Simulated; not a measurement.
**Run report: MgRh, single-point calculation**

MgRh (Pm-3m, 2 atoms in the cell), computed with DFT, LDA, plane waves, PAW, no spin polarisation.

The structure derives from an entry of the Crystallography Open Database.

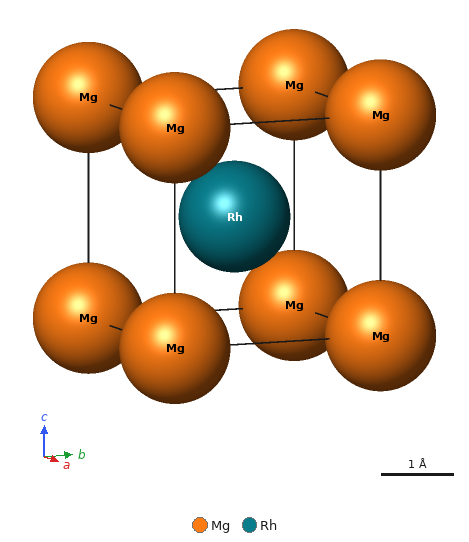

*The structure (spheres-only view of the cell of the calculation, seen slightly off an axis). An atom can appear more than once, as a periodic image.*

### Input file
```yaml
crystal:
  lattice:
    - [3.0991985441, 0.0, 0.0]
    - [0.0, 3.0991985441, 0.0]
    - [0.0, 0.0, 3.0991985441]
  atoms:
    - { symbol: Mg, position: [0.0, 0.0, 0.0] }
    - { symbol: Rh, position: [0.5, 0.5, 0.5] }
basis:
  ecutwfc: 420
  ecutrho_ratio: 4
kpoints:
  mp_grid: { grid: [15, 15, 15] }
hamiltonian:
  xc: lda
scf:
  occupations: { method: gaussian, width: 0.05 }
output:
  forces: true
  stress: true
  write_density: true
  write_potential: true
  elf: true
  volumetric_format: npy
```

Machine: 4 threads of AMD EPYC (Zen 5), 32 GiB of memory available, shared host.

Command:
```bash
dft run input.yaml --threads 4 --pin off --max-ram 9216MiB --backend cpu --events-out ev --progress --plain --runs-dir out
```

### The program's output
```
Engine: dft, x86_64-unknown-linux-gnu
Pseudopotentials: kind: paw
Pseudopotential: Mg, paw, valence charge 10, recommended cutoff 420 eV (normal), Mg.paw
Pseudopotential: Rh, paw, valence charge 17, recommended cutoff 420 eV (normal), Rh.paw
Functional definition: SPW92
  exchange = slater_x
  correlation = pw_c
Crystal: 2 atoms, lattice volume = 29.768 Å³
Basis set: ecut = 420 eV, 587 PW (Γ)
Bands: 18, of which v1, the nominal top of the filled ones, is band 14 counted from 1 (13 counted from 0)
Symmetry: 48 space group operations
Space group: Pm-3m (ITA 221), of the structure as read, at distance tolerance 3.1e-5 Å
k-points: 120 of 3375
Non-local potential: Mg, projectors of the file, l = 0: 3, l = 1: 2, l = 2: 1
Non-local potential: Rh, projectors of the file, l = 0: 3, l = 1: 2, l = 2: 2, l = 3: 1
PAW form: soft (Blöchl's): semilocal exchange-correlation on the pseudo side does not see the compensation charge
PAW frozen core: Mg, regenerated for the run's functional, and the local potential with it (the file was generated under x = pbe(κ = 0.804, μ = 0.2195149727645171), c = pbe(β = 0.06672455060314922))
PAW frozen core: Rh, regenerated for the run's functional, and the local potential with it (the file was generated under x = pbe(κ = 0.804, μ = 0.2195149727645171), c = pbe(β = 0.06672455060314922))
PAW one-centre angular grid: Mg, 110 points (default); XC on 64 Gauss nodes
PAW one-centre angular grid: Rh, 590 points (default); XC on 64 Gauss nodes
Initial density: superposition of atomic densities (neutral atoms: chi_scale 0, normalization atom), corrected by the library's trained network
Initial wavefunctions: pseudopotential atomic-orbital guess
Functional: x = slater, c = lda
SCF iter   1: F=—  HF=-8181.060054 eV  |F-HF|=—  |Δ(HF+E_count)|=         —  Δρ=8.88e-3  dr2=1.06e-2  ethr=1.77e-3  ⟨swp⟩=5.2  Hψ=9561  notcnv=0
preconditioner: auto → none  [metal: Δε(μ)=0.010 eV  Ē_g=8.880 eV  σ=0.050 eV  W_gap=0.11  n_scr=6 (ndim 8)  ℏωp=22.6 eV  f_vac=0.000  D(μ)=1.18/eV (n_scr^D=6)  sad-step TF]
SCF iter   2: F=—  HF=-8181.055504 eV  |F-HF|=—  |Δ(HF+E_count)|=   4.55e-3  Δρ=4.19e-3  dr2=2.62e-3  ethr=3.93e-5  ⟨swp⟩=2.0  Hψ=5059  notcnv=0  defer=37
SCF iter   3: F=—  HF=-8181.054684 eV  |F-HF|=—  |Δ(HF+E_count)|=   8.20e-4  Δρ=6.42e-4  dr2=3.73e-5  ethr=9.70e-6  ⟨swp⟩=2.0  Hψ=3561  notcnv=0  defer=37
SCF iter   4: F=—  HF=-8181.054686 eV  |F-HF|=—  |Δ(HF+E_count)|=   2.54e-6  Δρ=1.54e-4  dr2=2.59e-6  ethr=1.38e-7  ⟨swp⟩=2.1  Hψ=3728  notcnv=0  defer=37
iter 5 did not close the SCF: its close was put off for the readings that it lacked (scf_convergence_deferred on its scf_iter line)
SCF iter   5: F=-8181.054687 eV  HF=-8181.054687 eV  |F-HF|=3.58e-8  |Δ(HF+E_count)|=   9.80e-7  Δρ=1.55e-5  dr2=6.27e-8  ethr=9.61e-9  ⟨swp⟩=2.0  Hψ=3120  notcnv=0  defer=37
SCF iter   6: F=-8181.054687 eV  HF=-8181.054687 eV  |F-HF|=1.75e-10  |Δ(HF+E_count)|=   1.84e-9  Δρ=1.18e-6  dr2=2.12e-10  ethr=2.32e-10  ⟨swp⟩=6.1  Hψ=12372  notcnv=0
SCF 1 converged in 6 iterations: F = -8181.054687 eV  dr2 = 2.12e-10
  greatest PAW one-centre occupation: 1.000 electrons in one spin orbital (limit 2), on the Mg atom at site 0 (counted from 0), in its partial waves of l = 1
SCF converged after 6 iterations
Free energy (F): -8181.054687 eV
Harris-Foulkes:  -8181.054687 eV  (|F-HF|=1.75e-10)
Internal energy: -8181.053315 eV  (E = F + TS)
E sigma→0 (E₀):  -8181.054001 eV
Entropy (-TS):   -0.001372 eV (-0.686 meV/atom)
Fermi energy:    13.601348 eV
--- Per-component energies (eV) ---
  E_band       = -470.178248
  E_kinetic    = 653.591887
  E_local      = -3259.849909  (includes V_loc(G=0)·N_el)
  E_nonlocal   = 459.637323
  E_hartree    = 1148.506256
  E_xc         = -250.131868
  E_vxc        = -316.556319  (∫ρ·V_xc dr)
  E_paw        = -3736.109547  (= ΣΔE_a)
  E_vpaw       = -304.013982  (= ΣTr[D̂ρ^β])
  E_aug_tail   = 0.000771  (compensation charges beyond the density's cutoff)
  E_ewald      = -3197.471191
  E_core_change = 0.772962  (= ΣΔE_core)
  E_smearing   = -0.001372  (= −TS)
  E_closure    = 0.000000  (closes the sum)
  Σ components = -8181.054687   (vs F -8181.054687, Δ=0.00e0)
--- Forces (eV/Å), atoms counted from 1 ---
  atom   1  Mg    -0.00000000     0.00000000     0.00000000
  atom   2  Rh    -0.00000000     0.00000000     0.00000000
  max |Σ_I F_I| component: 1.26e-29 eV/Å
--- Stress (GPa, compression-positive) ---
       -6.364273       0.000000       0.000000
        0.000000      -6.364273       0.000000
       -0.000000       0.000000      -6.364273
  P = ⅓ Tr σ = -6.3643 GPa (-63.643 kbar)
--- Band table (eV; the first three rows and the last of 120) ---
  k-point 0: bands = ["-63.5046", "-59.6856", "-31.4556", "-31.4556", "-31.4556", "-27.1062", "-27.1062", "-27.1062", "6.5913", "10.6919", "10.6919", "13.4209", "13.4209", "13.4209", "21.8363", "21.8363", "21.8363", "25.0962"]
  k-point 1: bands = ["-63.5044", "-59.6855", "-31.4595", "-31.4552", "-31.4552", "-27.1075", "-27.1062", "-27.1062", "6.6704", "10.7114", "10.7289", "13.3668", "13.3668", "13.4270", "21.2446", "21.9530", "21.9530", "24.9905"]
  k-point 2: bands = ["-63.5036", "-59.6854", "-31.4706", "-31.4539", "-31.4539", "-27.1112", "-27.1064", "-27.1064", "6.9038", "10.7675", "10.8326", "13.2195", "13.2195", "13.4441", "20.0514", "22.2866", "22.2866", "24.6977"]
  k-point 119: bands = ["-63.4872", "-59.6810", "-31.5270", "-31.5268", "-31.5268", "-27.1312", "-27.1312", "-27.1310", "10.5024", "10.5405", "10.5405", "14.2469", "14.2469", "17.7590", "18.2324", "18.2324", "20.9456", "22.8301"]
```

### File rho_z.tsv
```
# z_ang	rho[e/angstrom^3]
# format = dft-planar-average/11
# lattice	3.099198544	0.000000000	0.000000000
# lattice	0.000000000	3.099198544	0.000000000
# lattice	0.000000000	0.000000000	3.099198544
# sites	2
# site	12	0.000000000	0.000000000	0.000000000
# site	45	1.549599272	1.549599272	1.549599272
0.000000	1.452739e0
0.129133	1.295412e0
0.258267	9.259486e-1
0.387400	5.598672e-1
0.516533	3.485869e-1
0.645666	3.043694e-1
0.774800	3.812071e-1
0.903933	5.553244e-1
1.033066	8.129401e-1
1.162199	1.121222e0
1.291333	1.411883e0
1.420466	1.605909e0
1.549599	1.670337e0
1.678733	1.605909e0
1.807866	1.411883e0
1.936999	1.121222e0
2.066132	8.129401e-1
2.195266	5.553244e-1
2.324399	3.812071e-1
2.453532	3.043694e-1
2.582665	3.485869e-1
2.711799	5.598672e-1
2.840932	9.259486e-1
2.970065	1.295412e0
```

### File v_z.tsv
```
# z_ang	v_es[eV]	v_tot[eV]
# format = dft-planar-average/11
# xc	lda
# density_cutoff_ev	1680
# datasets	Mg=:simpson_from_first_knot:soft:shift=-2528677	Rh=:simpson_from_first_knot:soft:shift=-1665270
# lattice	3.099198544	0.000000000	0.000000000
# lattice	0.000000000	3.099198544	0.000000000
# lattice	0.000000000	0.000000000	3.099198544
# sites	2
# site	12	0.000000000	0.000000000	0.000000000
# site	45	1.549599272	1.549599272	1.549599272
0.000000	4.417466e0	-5.773885e0
0.129133	4.892420e0	-5.291910e0
0.258267	6.181957e0	-3.990658e0
0.387400	7.891565e0	-2.296728e0
0.516533	9.440382e0	-8.519458e-1
0.645666	1.011370e1	-4.472866e-1
0.774800	9.427218e0	-1.612755e0
0.903933	7.539800e0	-4.158246e0
1.033066	5.016788e0	-7.414180e0
1.162199	2.425317e0	-1.069009e1
1.291333	2.058583e-1	-1.345018e1
1.420466	-1.297527e0	-1.529414e1
1.549599	-1.833868e0	-1.594603e1
1.678733	-1.297527e0	-1.529414e1
1.807866	2.058583e-1	-1.345018e1
1.936999	2.425317e0	-1.069009e1
2.066132	5.016788e0	-7.414180e0
2.195266	7.539800e0	-4.158246e0
2.324399	9.427218e0	-1.612755e0
2.453532	1.011370e1	-4.472866e-1
2.582665	9.440382e0	-8.519458e-1
2.711799	7.891565e0	-2.296728e0
2.840932	6.181957e0	-3.990658e0
2.970065	4.892420e0	-5.291910e0
```

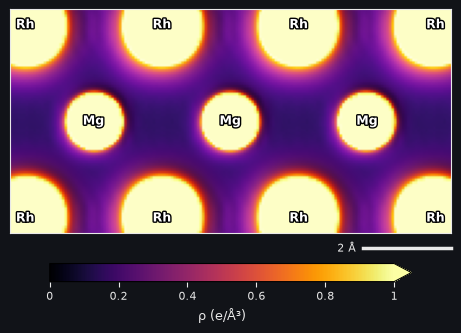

*Valence electron density on the (101̄) plane of the conventional cell.*

Mg–Rh (2.68 Å): the density is about 0.26 e/Å³ at the midpoint. Away from the nuclei the density in this plane falls to 0.12 e/Å³ at its lowest. The fields are those of the smooth PAW valence density.

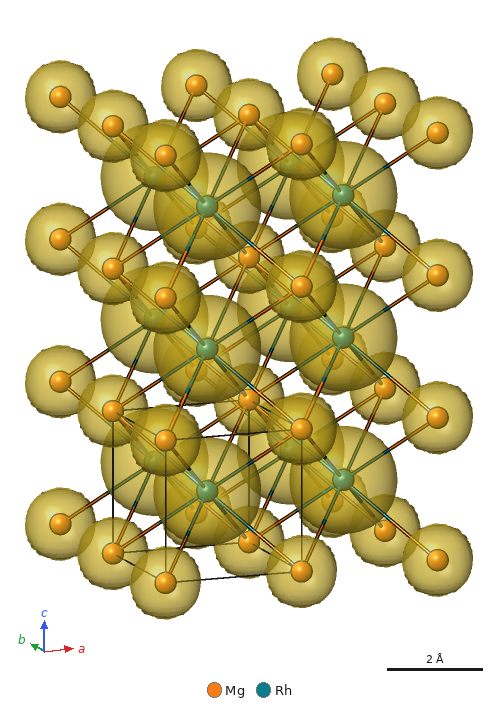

*Isosurface of the valence pseudo-density at 0.4 e/Å³ (yellow), seen slightly off an axis. Sticks mark near contacts. The outline is the cell set on symmetry axes.*

At this value the density breaks into separate islands; it holds about 85 % of the electrons treated as valence (semicore included). It is pinched off along the Mg–Rh (2.68 Å) contacts. On the grid the lowest density along these lines, outside the cores, is 0.18 e/Å³ (Mg–Rh, 2.68 Å).

### Summary

- outcome: converged
- space group (tolerance 0.01 Å): Pm-3m (221)
- electrons treated: 27
- free energy: −8181.0547 eV
- Fermi energy: 13.601 eV
- pressure: −6.36 GPa
- largest force (length of the vector): under 0.001 eV/Å
- peak memory: 0.41 GiB

### Notes

Settings chosen away from the usual ones: kpoints.mp_grid.grid = [15, 15, 15], hamiltonian.xc = "lda". The cell is under a tension of 6.4 GPa at this level, so it is not at its equilibrium volume.

Cost: the run behind this (2 atoms in its input) needed 0.5 s of wall time on 4 threads of AMD EPYC 9R45 (Zen 5). The machine was shared with other jobs. The program was a development build.
